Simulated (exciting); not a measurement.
# Se K-edge absorption of BeSe, all-electron BSE, part 2 of 2

Aim: the Se K absorption edge of BeSe with the electron–hole interaction treated explicitly, and what each term of the kernel does.

exciting sodium; X-ray absorption, core-level Bethe-Salpeter equation, exchange and statically screened direct term, Tamm-Dancoff, all-electron LAPW+lo LDA.

So far. Step 6 (Exchange alone): Maxima (height): 6.7 eV (0.74) and 13.0 eV (0.68). The spectrum is that of the independent-particle run within 1 %. Step 7 (Direct term alone): Maxima (height): 2.7 eV (1.00). The spectrum is that of the singlet run within 1 %.

The database entry behind the starting cell differs from later determinations by our own check (about 1.3 % short), so it need not match the best structure at ambient conditions.

## 9. Another input

In this try the input is made faulty on purpose, to show what that does.

input.xml

```
<input>
  <title>BeSe</title>
  <structure speciespath="." autormt="false" epslat="1.0e-5">
    <crystal>
      <basevect>0.0000000000 4.7904557250 4.7904557250</basevect>
      <basevect>4.7904557250 0.0000000000 4.7904557250</basevect>
      <basevect>4.7904557250 4.7904557250 0.0000000000</basevect>
    </crystal>
    <species speciesfile="Se.xml" rmt="2.240">
      <atom coord="0.7500000000 0.7500000000 0.7500000000"/>
    </species>
    <species speciesfile="Be.xml" rmt="1.784">
      <atom coord="0.0000000000 0.0000000000 0.0000000000"/>
    </species>
  </structure>
  <groundstate do="skip" xctype="LDA_PW" ngridk="5 5 5" rgkmax="7" gmaxvr="14" nempty="8" swidth="0.001" maxscl="100" epsengy="1e-5"/>
  <xs xstype="BSE" ngridk="3 3 3" ngridq="3 3 3" vkloff="0 0 0" rgkmax="7" nempty="18" gqmax="3" lmaxapwwf="5" lmaxemat="2" broad="0.04300" tevout="true">
    <energywindow intv="458.029 459.646" points="439"/>
    <screening screentype="full" nempty="34"/>
    <BSE xas="true" xasspecies="1" xasatom="1" xasedge="K" bsetype="singlet" nstlxas="1 14"/>
    <qpointset>
      <qpoint>0 0 0</qpoint>
    </qpointset>
    <plan>
      <doonly task="xsgeneigvec"/>
      <doonly task="writepmatxs"/>
      <doonly task="scrgeneigvec"/>
      <doonly task="scrwritepmat"/>
      <doonly task="screen"/>
      <doonly task="scrcoulint"/>
      <doonly task="exccoulint"/>
    </plan>
  </xs>
</input>
```

input.xml for the last start (plan only)

```
  <plan>
    <doonly task="bse"/>
  </plan>
```

The run is started by

```console
> OMP_NUM_THREADS=1 mpirun -n 2 exciting
> OMP_NUM_THREADS=2 exciting
```

Numbers of over 12 decimals in the logs are rounded to 6 here.

What it wrote:

```text
| EXCITING SODIUM started for task xsgeneigvec ( 301)                          =
One-shot GS runs for BSE calculations
One-shot GS runs for k+qmt/2 grids
Info(xsgeneigvec): Generating eigenvectors for Q-point      1
Info(xsgeneigvec): Generation of eigenvectors finished
| EXCITING SODIUM started for task writepmatxs ( 320)                          =
Info(writepmatxs): Momentum matrix elements finished
| EXCITING SODIUM started for task scrgeneigvec ( 401)                         =
One-shot GS runs for BSE calculations
One-shot GS runs for k+qmt/2 grids
[...]
Info(setup_bse_block): Setting up RR part of hamiltonian
Info(setup_bse_block): Singlet spin state
Info(bse): Diagonalizing RR Hamiltonian (TDA)
Info(bse): Invoking Lapack routine ZHEEVR
       756 eigen solutions found in the interval:
         i1=       1 i2=     756
Info(bse): Writing excition energies and oscillator strengths to text file.
Info(makespectrum_dist): Making spectrum using formula for coupling with time reversed AR basis.
Info(makespectrum_dist): Using formalism for vanishing momentum transfer.
Info(writederived): Writing quantities derived from the macroscopic dielectric function.
Info(bselauncher): Spectrum finished for iqmt=  1
Info(bselauncher): All done for BSE type singlet
```

Run time: 2.7 min. Hardware: 2 MPI ranks of Intel Xeon Platinum 8375C at 2.90GHz (Ice Lake), shared host.

The input has a fault: a coarse mesh through the zone centre samples only symmetric points. In all it changes the k mesh from 5×5×5 to 3×3×3 and mesh offset from shifted to 0 0 0. The spectrum differs from the singlet run by 40 % r.m.s. The highest maximum lies at 5.1 eV (1.54), against 2.7 eV (1.00). The first bright state moves from -0.08 to 0.86 eV. The lowest bare transition of this run lies at 0.54 eV, against 0.00. A coarse mesh samples few band energies, and it inflates the long-range part of the attraction. Symmetric points repeat the same band energies.

```
E (eV)  first run  this run
  -8.0       0.03      0.02
  -7.0       0.03      0.03
  -6.0       0.04      0.03
  -5.0       0.05      0.04
  -4.0       0.06      0.05
  -3.0       0.09      0.07
  -2.0       0.12      0.10
  -1.0       0.20      0.15
   0.0       0.38      0.27
   1.0       0.68      0.44
   2.0       0.94      0.57
   3.0       0.99      0.75
   4.0       0.90      1.03
   5.0       0.82      1.54
   6.0       0.74      1.09
   7.0       0.66      0.70
   8.0       0.62      0.50
   9.0       0.59      0.45
  10.0       0.54      0.32
  11.0       0.51      0.29
  12.0       0.49      0.41
  13.0       0.41      0.49
  14.0       0.34      0.39
  15.0       0.30      0.37
  16.0       0.27      0.45
  17.0       0.28      0.45
  18.0       0.29      0.35
```

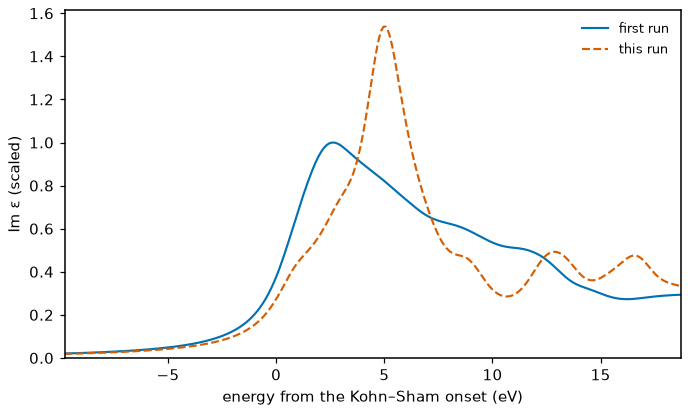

This run beside the first singlet run.

## 10. From independent particles to the full kernel

```
      level  curve passes 0.15 (eV)  highest maximum (eV)  its height
         IP                     0.8                   6.7        0.74
        RPA                     0.8                   6.7        0.74
direct only                    -1.6                   2.7        1.00
    singlet                    -1.6                   2.7        1.00
```

```
E (eV)    IP   RPA  direct only  singlet
  -8.0  0.02  0.02         0.03     0.03
  -7.0  0.02  0.02         0.03     0.03
  -6.0  0.02  0.02         0.04     0.04
  -5.0  0.03  0.03         0.05     0.05
  -4.0  0.03  0.03         0.06     0.06
  -3.0  0.04  0.04         0.09     0.09
  -2.0  0.05  0.05         0.12     0.12
  -1.0  0.07  0.07         0.20     0.20
   0.0  0.11  0.11         0.38     0.38
   1.0  0.17  0.17         0.68     0.68
   2.0  0.29  0.29         0.94     0.94
   3.0  0.45  0.45         0.99     0.99
   4.0  0.60  0.60         0.90     0.90
   5.0  0.67  0.67         0.82     0.82
   6.0  0.73  0.73         0.74     0.74
   7.0  0.73  0.73         0.66     0.66
   8.0  0.69  0.69         0.62     0.62
   9.0  0.67  0.67         0.59     0.59
  10.0  0.66  0.66         0.54     0.54
  11.0  0.63  0.63         0.51     0.51
  12.0  0.65  0.65         0.49     0.49
  13.0  0.68  0.68         0.41     0.41
  14.0  0.58  0.58         0.34     0.34
  15.0  0.46  0.46         0.30     0.30
  16.0  0.39  0.39         0.27     0.27
  17.0  0.36  0.36         0.28     0.28
  18.0  0.38  0.38         0.29     0.29
```

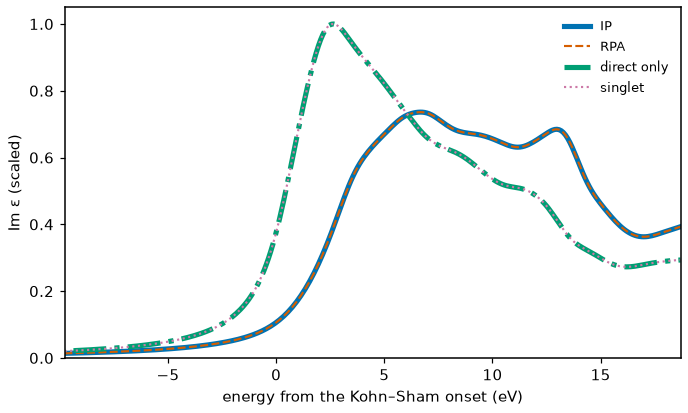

The spectrum at each level.

## 11. Outcome

```yaml
absorber_and_edge: Se K, atom 1
surroundings: 4 Be at 2.20 Å (tetrahedral, site symmetry -43m)
first_bright_state: -0.08 eV from the Kohn–Sham onset, on this mesh
highest_maximum: 2.7 eV
cost_of_the_bse_run: 18 min on 2 MPI ranks of Intel Xeon Platinum 8375C at 2.90GHz (Ice Lake), shared host; the last task ran on as many threads
```

What this shows: Is a core exciton bound? Undecided on this mesh: the first bright state (over 5 % of the brightest) lies at -0.08 eV from the Kohn–Sham onset; weaker or dark states reach down to -0.42 eV. Exchange alone changes the independent-particle spectrum by 0.0 % r.m.s. Leaving exchange out of the full kernel changes the spectrum by 0.0 % r.m.s. A mesh of 125 points doesn't converge binding energies. The kernel cutoff is low for a compact core orbital, so the effect of exchange is a lower bound. The zero comes from the shifted mesh, which comes near the band minimum without meeting it. The Kohn–Sham onset, 12475 eV, is no photon energy (tabulated edge of the element: 12658 eV): the scale needs a rigid shift. No quasiparticle correction widens the gap or stretches the bands. Vibrations and energy-dependent lifetimes are left out. The structure is a published determination, not relaxed.

[Banner, clock and machine lines of the logs are left out without a mark of their own.]

[Logs are printed without paths, hosts, clocks, repeated set-up lines and the standing remarks that a program may print on its own settings, such as how far it seeks lower states.]

[Hosts, paths, dates, database ids (printed as entryN), source tags and the programs' standing remarks are cut or masked in the printed files.]
